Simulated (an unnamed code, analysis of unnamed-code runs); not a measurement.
## Where V_Cl puts its levels in the gap of AlClO (Pmmn)

Charge states of V_Cl in AlClO (Pmmn), set against the band edges. Model: a cell of 144 host atoms with 1 Cl taken out.

Calculated with the unnamed code; place-levels on PBEsol runs: charge-transition levels and formation energies with image-charge correction and potential alignment at the atomic sites.

### Step 1. Starting point

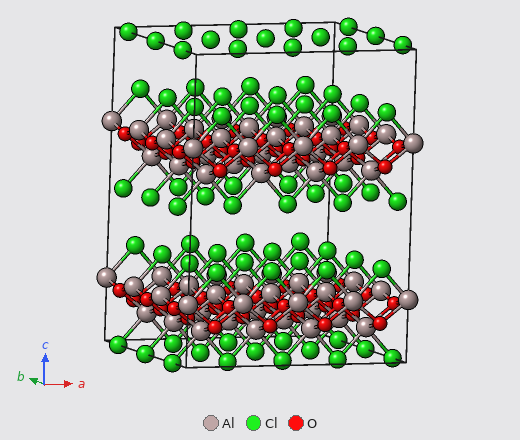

Start, viewed slightly off an axis; aluminium light grey, chlorine green, oxygen red. Bonds to atoms that aren't drawn are left out. Some periodic images of atoms are drawn too.

The cell holds 143 atoms: 48 Al, 47 Cl and 48 O. Cell: a = 12.555 Å, b = 10.914 Å, c = 16.575 Å, α = 90.0°, β = 90.0°, γ = 90.0°. It derives from AlClO (space group Pmmn). Nearest the centre at fractional (0.500, 0.667, 0.349): Al61 at 2.30 Å, Al97 at 2.30 Å, O107 at 2.89 Å, Cl63 at 3.14 Å, Cl134 at 3.14 Å, O53 at 3.20 Å, O89 at 3.20 Å, O65 at 3.20 Å.

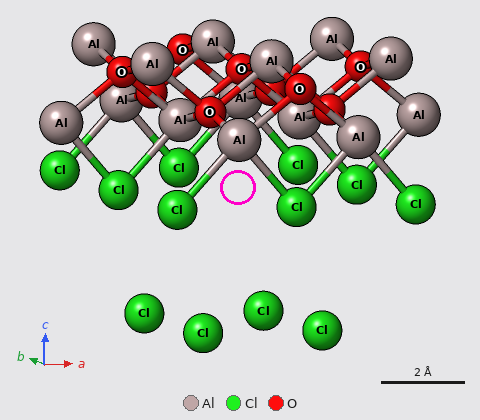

The atoms within 5 Å of the centre. A ring marks the centre wherever it is empty. Bonds to atoms that aren't drawn are left out.

The host's dielectric constants go in as inputs: (3.43, 2.94, 3.12) for the electrons alone, (9.45, 5.08, 4.65) with the ions, computed on the host (DFPT, PBEsol, on the LDA cell), and a cell off the functional's own equilibrium shifts the ionic part.

The cell's shortest repeat is 10.9 Å.

### Step 2. Charge states

Levels follow from differences of total energies between charge states, each relaxed by itself.

Random displacements of about 0.08 Å break the site symmetry at the start, so that the relaxation can reach a distorted minimum if there is one. Forces are taken at the zone centre alone. The cell holds 1 electron fewer than the neutral one, with a uniform background that keeps it neutral on the whole.

The sampling was tested on the host first: at the k-points planned (1x1x1 Gamma-centred) its energy lies 0.005 eV an atom from the dense-mesh value, under the bound of 0.02 eV set for this test; that bounds the host's error, not the defect's.

One of the inputs; charge, spin and start change from state to state.

qp1.relax_smeared/input.yaml reads:

```yaml
crystal:
  lattice:
    - [3.13885122, 0.0, 0.0]
    - [0.0, 3.63786706, 0.0]
    - [0.0, 0.0, 8.28747699]
  atoms:
    - { symbol: Al, position: [0.5, 0.0, 0.90070797] }
    - { symbol: Al, position: [0.0, 0.5, 0.09929203] }
    - { symbol: Cl, position: [0.0, 0.0, 0.69836152] }
    - { symbol: Cl, position: [0.5, 0.5, 0.30163848] }
    - { symbol: O, position: [0.5, 0.5, 0.95323127] }
    - { symbol: O, position: [0.0, 0.0, 0.04676873] }
  supercell: [4, 3, 2]
  defects: [{ vacancy: 98 }]
total_charge: 1
basis:
  ecutwfc: 420
  xc_grid: 2
hamiltonian:
  xc: pbesol
kpoints:
  mp_grid: { grid: [1, 1, 1] }
scf:
  occupations: { method: fermi_dirac, width: 0.01 }
  max_iter: 60
output:
  forces: true
  charged_corrections: { epsilon: [3.43, 2.94, 3.12], static_epsilon: [9.45, 5.08, 4.65] }
relax:
  f_tol: 0.01
  max_steps: 80
  random_displacement: { amplitude: 0.08, seed: 7 }
checkpoint:
  write: "../qp1.relax_smeared.run"
  compress: false
  write_wavefunctions: true
  write_every: 100000
```

Run with:

```bash
> dft run input.yaml --threads 4 --pin off --max-ram 7536MiB --backend cpu --events-out ev --progress --plain --runs-dir out
```

The run of this state that the levels use, under PBEsol:

qp1.point/input.yaml reads:

```yaml
crystal:
  checkpoint: "../qp1.relax_smeared.run"
  host: checkpoint
total_charge: 1
basis:
  ecutwfc: 420
  xc_grid: 2
hamiltonian:
  xc: pbesol
kpoints:
  mp_grid: { grid: [1, 1, 1] }
scf:
  occupations: { method: fermi_dirac, width: 0.01 }
  max_iter: 60
output:
  forces: true
  eigenvalues: true
  charged_corrections:
    epsilon: [3.43, 2.94, 3.12]
    static_epsilon: [9.45, 5.08, 4.65]
    defect_position: [0.5, 0.666667, 0.349181]
  eigenstates: { localisation: true }
  populations: true
  band_densities: [{ bands: [v1, v1] }, { bands: [c1, c1] }]
  write_density: true
  write_potential: true
  volumetric_format: npy
checkpoint:
  read: "../qp1.relax_smeared.run"
  write: "../qp1.point.run"
  compress: false
  write_wavefunctions: false
  write_every: 100000
```

Relaxations under PBEsol at the zone centre alone; times on 4 threads of Intel Xeon 6975P-C (Granite Rapids), shared host:

```tsv
charge	moment (μB)	occupations	outcome	steps	largest displacement against the far atoms (Å)	time
+1	0	fermi-dirac	converged	9	0.22	1.9 min
0	1	fermi-dirac	converged	6	0.13	3 min
```

Single points under PBEsol at the zone centre alone; times on 4 threads of Intel Xeon 6975P-C (Granite Rapids), shared host:

```tsv
charge	moment (μB)	occupations	outcome	time
+1	0	fermi-dirac	converged	14 s
0	1	fermi-dirac	converged	37 s
```

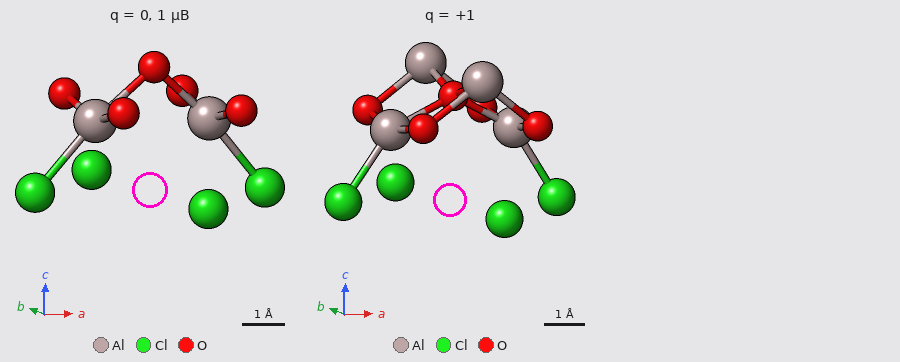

The structures near the centre after relaxation with PBEsol, by charge. A ring marks the centre wherever it is empty. Bonds to atoms that aren't drawn are left out.

Distances (Å) from the ideal centre to the nearest atoms after relaxation with PBEsol:

```tsv
charge	moment (μB)	1.	2.	3.	4.	5.	6.
0	1	Al 2.28	Al 2.29	O 3.00	Cl 3.01	Cl 3.03	O 3.21
+1	0	Al 2.51	Al 2.52	O 2.69	Cl 2.96	Cl 2.96	O 3.21
```

### Step 3. Placing the levels, PBEsol

A charged cell interacts with its images and the background, and its potential has another zero than the host's. place-levels removes the first by a point-charge model, screened by the static dielectric constant since the ions have relaxed around the charge, and the second by comparing potentials at atoms far from the defect.

The host is a run of the defect-free crystal in the same cutoffs, grids and k-points, so that basis and sampling errors cancel in part in the differences. Its band edges come from a run of the primitive cell that searches the zone for them. The host is run in a cell of 12 atoms on a matching mesh. Chemical potentials are energies per atom of Cl (Cl2 molecule), run with the same functional and cutoff.

levels.point.yaml reads:

```yaml
host:
  run: host.point.run
  levels_from: { run: edges.point.run }
states: [qp1.point.run, q0_M1.point.run]
geometry_from:
  qp1.point.run: qp1.relax_smeared.run
  q0_M1.point.run: q0_M1.relax_smeared.run
  host.point.run: host.relax.run
chemical_potentials:
  Cl:
    energy: -1060.711994
    dataset: "<sha256 of the dataset>"
epsilon: [3.43, 2.94, 3.12]
static_epsilon: [9.45, 5.08, 4.65]
vertical:
  - { from: qp1.point.run, to: qp1.point_neutral.run }
```

Run with:

```bash
> dft place-levels levels.point.yaml -- --threads 4 --pin off --max-ram 7536MiB
```

Numbers of over 12 decimals in the logs are rounded to 6 here.

Output:

```text
[... repeated set-up lines and file paths are left out, and long positions are rounded to six places ...]
(+1/0) 3.562 eV above the valence edge, 2.096 eV under the conduction edge
formation energy of charge +1: +0.456 eV with the Fermi level at the valence edge
formation energy of charge 0: +4.018 eV with the Fermi level at the valence edge
vertical +1 to 0: no energy, since no alignment is typed
  the change from vertical[0].from (qp1.point.run) to vertical[0].to (qp1.point_neutral.run): by its potential at epsilon [3.43, 2.94, 3.12] it stands at 0.500 0.667 0.447, with an rms radius of about 2.3 Å (1.9 1.2 0.0 Å across the planes of the cell's [...]
  edges by pbesol of host.levels_from (edges.point.run), its mesh sampled to repeats of 28.25 Å (the valence edge +0.005 eV and the conduction edge -0.003 eV from those of the host's own run), gap 5.658 eV; the host is sampled to repeats of 10.91 Å
  the defect's cells are sampled to repeats of 10.91 Å, like sampling
  charge +1: -102181.9815 eV with its correction of +0.087 eV, at epsilon [9.45, 5.08, 4.65], aligned at sites: -0.0966 eV, mean over 105 atomic sites at or beyond 5.46 Å from the defect at [0.5000, 0.6667, 0.3492], with -0.010213 for the charge's moments and [...]
  charge 0: +0.000 eV for its dipole among its images, +0.000 omitted
  of states[0] (qp1.point.run): its only k-point is the zone centre, where a defect's energies can be off by tenths of an eV or more: see "From the zone centre to a mesh" in the quickstart; [...]
  of states[1] (q0_M1.point.run): its only k-point is the zone centre, where a defect's energies can be off by tenths of an eV or more: see "From the zone centre to a mesh" in the quickstart
  of vertical[0].from (qp1.point.run): its only k-point is the zone centre, where a defect's energies can be off by tenths of an eV or more: see "From the zone centre to a mesh" in the quickstart
  of vertical[0].to (qp1.point_neutral.run): its only k-point is the zone centre, where a defect's energies can be off by tenths of an eV or more: see "From the zone centre to a mesh" in the quickstart
```

It took 0.23 s on 4 threads of Intel Xeon 6975P-C (Granite Rapids), shared host.

Levels between the charges placed, in eV above the valence top:

```tsv
	gap (eV)	(+1/0)
PBEsol	5.66	3.56
```

Corrections by state:

```tsv
charge	moment (μB)	image terms and alignment (eV)	band filling (eV)	ε used	over the lowest of its charge, as the program ranks them, band filling apart (eV)
+1	0.0	0.087	-	principal values (4.65, 5.08, 9.45)	0.000
0	1.0	0.000	-	-	0.000
```

The charged structures listed were also run neutral, and place-levels reads from each pair, by the potential or the spins, how wide the charge is by which they differ; that can be the carrier of either run.

```tsv
charge	rms radius (Å)	spread where it is widest against the cell (Å)	wide from (Å)	reading
+1	2.3	1.94	2.17	narrow
```

The neutral runs of these pairs need not share the spin of the lowest neutral state, and very wide values only mean spread over the cell.

From the program's caveats on the states, each cut to its opening words:

- charge +1, 0 (1 μB): its only k-point is the zone centre, where a defect's energies can be off by tenths of an eV or more
- charge +1: its alignment with the host at atomic sites is doubtful: the mean over the far sites moves by -0.1608 eV from their farther parts to their nearer, more than [...]
- charge +1: the far atoms show a dipole or second moment of the defect's charge, for which the correction takes or leaves out 0.051 eV: further moments aren't read, and [...]

Chemical potentials of the elements' reference phases, run alike. Formation energy by charge state (elemental references; gap 5.66 eV):

```tsv
charge	at valence top (eV)	at conduction bottom (eV)	correction included (eV)
+1	0.46	6.11	0.09
0	4.02	4.02	0.00
```

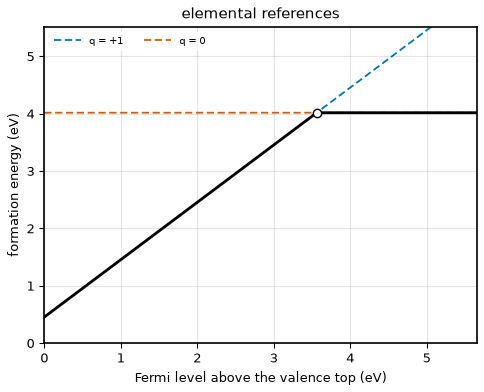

Formation energy against Fermi level; the thick line follows the lowest charge state and circles mark the transition levels.

The charge transition levels (eV, zero at the valence-band top of the host):

```tsv
	conduction bottom	valence top
V_Cl	5.66	0.00
```

```tsv
	level	energy (eV)
V_Cl	(+1/0)	3.56
```

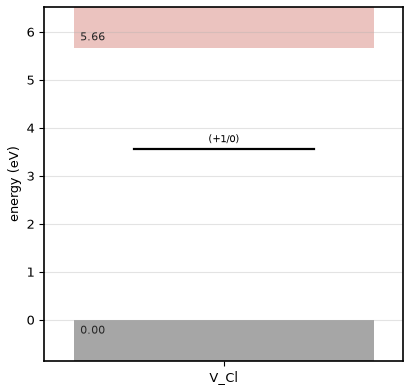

Charge transition levels. Shaded: valence and conduction bands.

### Step 4. What came out

* gap of the host: 5.66 eV (PBEsol)
* level (plus 1/0): 3.56 eV above the valence top
* lowest of the charges placed, just above the valence top (0.02 eV): +1
* lowest of the charges placed, just below the conduction bottom (0.02 eV): 0
* lowest formation energy at mid-gap of the charges run, elemental references: 3.29 eV

In words: Of the charges placed (0 and +1), the lowest changes at 3.56 eV (+1/0) above the valence top, in a gap of 5.66 eV. Charges above +1 and below 0 were not placed, so these runs say nothing of levels that involve them. States placed: +1 at 0 μB; 0 at 1 μB. Other spin states or structures, where not listed, weren't placed. The program doubts the alignment of potentials for at least one state, a sign that the cell is small. Keep in mind: sampling at the zone centre alone can move energies of charged and open-shell states by tenths of an eV or more in cells of this size; PBEsol makes the gap too small and tends to spread out bound carriers; where a gas molecule sets a chemical potential or the host's formation energy, its binding is uncorrected.

[Logs are printed without paths, hosts, clocks, repeated set-up lines and the standing remarks that a program may print on its own settings, such as how far it seeks lower states.]

[Hosts, paths, dates, database ids (printed as entryN), source tags and the programs' standing remarks are cut or masked in the printed files.]

[Where a table of states has a column of steps, it counts the stored structures, which are thinned; the runs took as many ionic steps or more.]

[A defect's name tells the site on which it was built; relaxed atoms can leave that site.]

[For some hosts the program warned that the k-mesh of the response run may be too coarse for force constants and the static dielectric constant; such warnings are not shown here.]
